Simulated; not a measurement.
# The cluster TiSi5: the relaxed shape and its frontier levels

Aim: characterise the cluster TiSi5 as a singlet: its structure, frontier levels and distribution of charge.

The runs use an electronic-structure code, Gaussian basis; RKS PBE0-D4/def2-TZVP.

The runs, in order: a search for the lowest solution at PBE0-D4/def2-SVP; a single point at PBE0-D4/def2-TZVP.

2 further runs of the same task are left out: 2 set aside as unsound or not needed. Runs told in other sessions of the task aren't counted.

**1. The relaxed structure**

The geometry is that of the singlet, from an earlier relaxation (r2SCAN-D4/def2-SVP). At that level it is the lowest of the isomers that a small search found.

6 atoms, charge 0, spin multiplicity 1.

Atoms are counted from 1 here; the program's logs count them from 0.

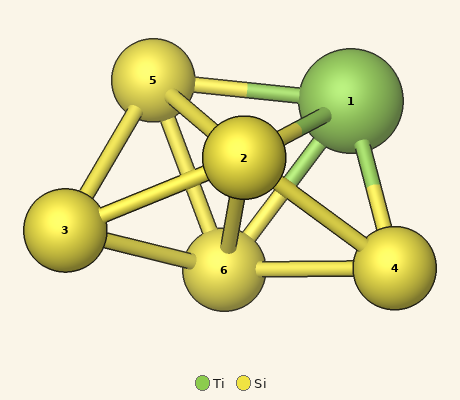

The geometry (titanium green, silicon yellow); atoms are numbered from 1 in the order of the file.

No spin-orbit coupling is included.

Bonds by kind at the end (by distance):

| bond | count | shortest (Å) | longest (Å) |
| --- | --- | --- | --- |
| Si–Si | 8 | 2.383 | 2.469 |
| Si–Ti | 4 | 2.388 | 2.532 |

**2. Searching for the lowest solution, PBE0-D4/def2-SVP**

start.molden holds the orbitals of an earlier run on this state, given as this run's starting guess.

in.yaml

```yaml
crystal:
  periodic: [false, false, false]
  atoms:
    - {symbol: Ti, position_ang: [-0.306596, -0.786499, 2.341897]}
    - {symbol: Si, position_ang: [1.857604, 0.013666, 1.303718]}
    - {symbol: Si, position_ang: [3.131268, -1.886353, 0.557412]}
    - {symbol: Si, position_ang: [-0.210980, 0.239329, 0.142549]}
    - {symbol: Si, position_ang: [1.704092, -2.056137, 2.565363]}
    - {symbol: Si, position_ang: [0.734012, -1.939206, 0.342061]}
basis:
  gaussian: {orbitals: def2-SVP, initial_orbitals: start.molden}
hamiltonian: {xc: pbe0, dispersion: d4}
output: {orbitals: {seedname: orbitals}}
```

The run is started by

```
dft run in.yaml --threads 4 --pin off --events-out ev --progress --plain --max-ram 4787MiB
```

What it wrote:

```text
Functional definition: PBE0
  name "PBE0"
  cite "Adamo & Barone, J. Chem. Phys. 110, 6158 (1999) doi:10.1063/1.478522"
  cite "Perdew, Burke & Ernzerhof, Phys. Rev. Lett. 77, 3865 (1996) doi:10.1103/PhysRevLett.77.3865"
  parent pbe
  parameter a = 0.25
  parameter kappa = 0.804
  parameter beta = 0.06672455060314922
  exchange = (1 - a)*pbe_x(kappa = kappa, mu = beta*pi^2/3) + a*exact_x
  correlation = pbe_c(beta = beta)
1180 factors; integrals over basis functions are off by at most 7.8e-4 eV
mean field evaluation 1: about -62404.6479 eV, gradient 1.1e2 eV
mean field evaluation 2: about -62429.8099 eV, gradient 3.9e1 eV
mean field evaluation 4: about -62459.5969 eV, gradient 2.9e1 eV
mean field evaluation 8: about -62463.9307 eV, gradient 1.6e-1 eV
mean field evaluation 16: about -62438.9485 eV, gradient 1.1e2 eV
mean field -62463.93122961 eV, -2295.5071331150 hartree, gradient 2.7e-5 eV, S^2 0.000000; 1 other end points of the search recorded, 0 dependent functions left out
reference -62463.93126630 eV, -2295.5071344632 hartree; 46, 46 occupied and 75, 75 virtual orbitals, 1180 factors
Total energy: -62464.34559453 eV, -2295.5223607450 hartree
```

Wall time 4.3 s (4 threads of Arm Neoverse V1, shared host).

HOMO -5.67 eV, LUMO -2.86 eV.

**3. Single point, PBE0-D4/def2-TZVP**

Edit in.yaml of step 2 so:

```diff
@@ -10,4 +10,5 @@
 basis:
-  gaussian: {orbitals: def2-SVP, initial_orbitals: start.molden}
+  gaussian: {orbitals: def2-TZVP, initial_orbitals: start.molden}
 hamiltonian: {xc: pbe0, dispersion: d4}
+scf: {omitted_lower_state_checks: [starts]}
 output: {orbitals: {seedname: orbitals}}
```

The command is unchanged.

What it wrote:

```text
Functional definition: PBE0
  name "PBE0"
  cite "Adamo & Barone, J. Chem. Phys. 110, 6158 (1999) doi:10.1063/1.478522"
  cite "Perdew, Burke & Ernzerhof, Phys. Rev. Lett. 77, 3865 (1996) doi:10.1103/PhysRevLett.77.3865"
  parent pbe
  parameter a = 0.25
  parameter kappa = 0.804
  parameter beta = 0.06672455060314922
  exchange = (1 - a)*pbe_x(kappa = kappa, mu = beta*pi^2/3) + a*exact_x
  correlation = pbe_c(beta = beta)
these checks for a lower state are left out or cut short: starts
1806 factors; their error is unknown
mean field evaluation 1: about -62477.4203 eV, gradient 1.4e2 eV
mean field evaluation 2: about -62480.1654 eV, gradient 3.7e0 eV
mean field evaluation 4: about -62480.5134 eV, gradient 2.0e-1 eV
mean field evaluation 8: about -62480.5135 eV, gradient 1.7e-5 eV
mean field -62480.51346094 eV, -2296.1165188766 hartree, gradient 1.7e-5 eV, S^2 0.000000; 0 other end points of the search recorded, 0 dependent functions left out
reference -62480.51349022 eV, -2296.1165199526 hartree; 46, 46 occupied and 184, 184 virtual orbitals, 1806 factors
Total energy: -62480.92781846 eV, -2296.1317462344 hartree
Checks for a lower state left out: starts
```

Wall time 8 s (4 threads of Arm Neoverse V1, shared host); peak memory 0.94 GiB.

Report: HOMO -5.59 eV, LUMO -2.80 eV.

Mulliken charges, from this run's orbitals:

| atom | value (e) |
| --- | --- |
| Ti1 | 0.37 |
| Si2 | -0.03 |
| Si3 | -0.04 |
| Si4 | -0.17 |
| Si5 | -0.10 |
| Si6 | -0.03 |

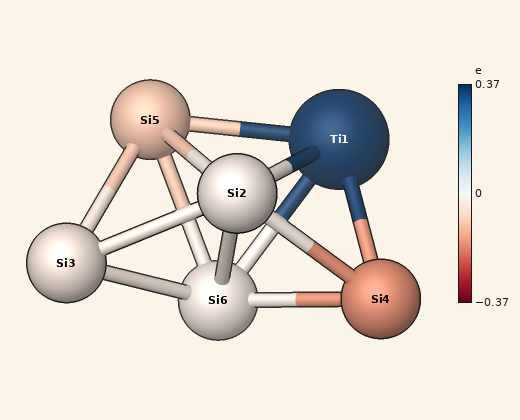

Mulliken charges, from this run's orbitals, as colours on the atoms.

Largest Mayer bond orders: Ti1–Si4 1.21; Ti1–Si5 1.19; Ti1–Si2 0.89; Ti1–Si6 0.89; Si2–Si3 0.81; Si3–Si6 0.81; Si4–Si6 0.80; Si2–Si4 0.79; Si3–Si5 0.76; Si2–Si5 0.57.

Orbitals, density, ELF and potential are computed afterwards from the orbital file.

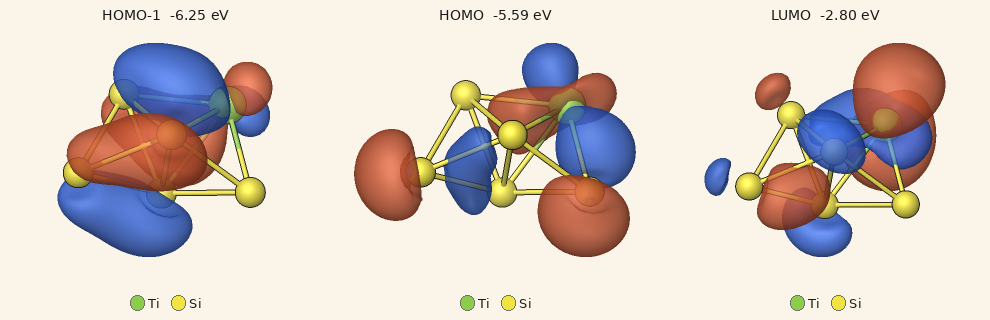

Frontier orbitals at PBE0-D4/def2-TZVP; each surface holds 70 % of the orbital's density, blue and red mark the sign.

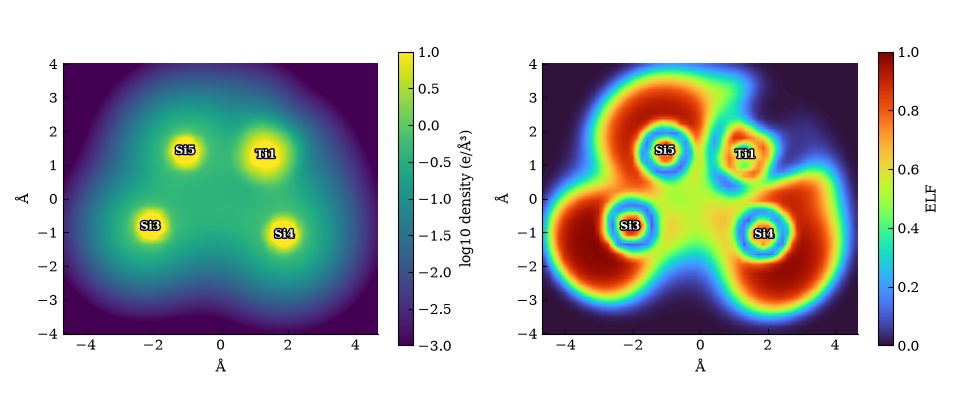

Density (left) and ELF (right) in a plane through or near 4 of the atoms.

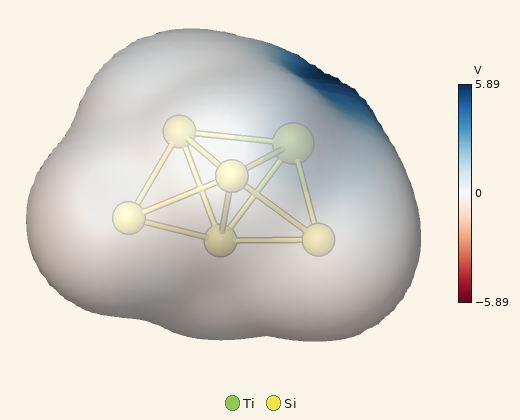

Electrostatic potential on the surface of density 0.002 e/bohr³; red is low, blue high. It runs from -0.71 V near Si3 to 5.89 V near Ti1.

**4. Results**

| quantity | value |
| --- | --- |
| point group | Cs |
| near neighbours of the metal | Si 2.53, Si 2.43, Si 2.39, Si 2.53 Å |
| HOMO, LUMO at PBE0-D4/def2-TZVP | -5.59, -2.80 eV |
| charge on the metal (Mulliken, PBE0-D4/def2-TZVP) | +0.37 e |

What this shows: The metal has 4 near neighbours by the distance rule, from 2.39 to 2.53 Å. No usable vibrations, so a minimum isn't proven. The HOMO lies nearest to Ti1 43 %; Si4 25 % and the LUMO to Ti1 72 %; Si2, Si3, Si6 about 7 % each. Whether this spin is the lowest isn't tested here.
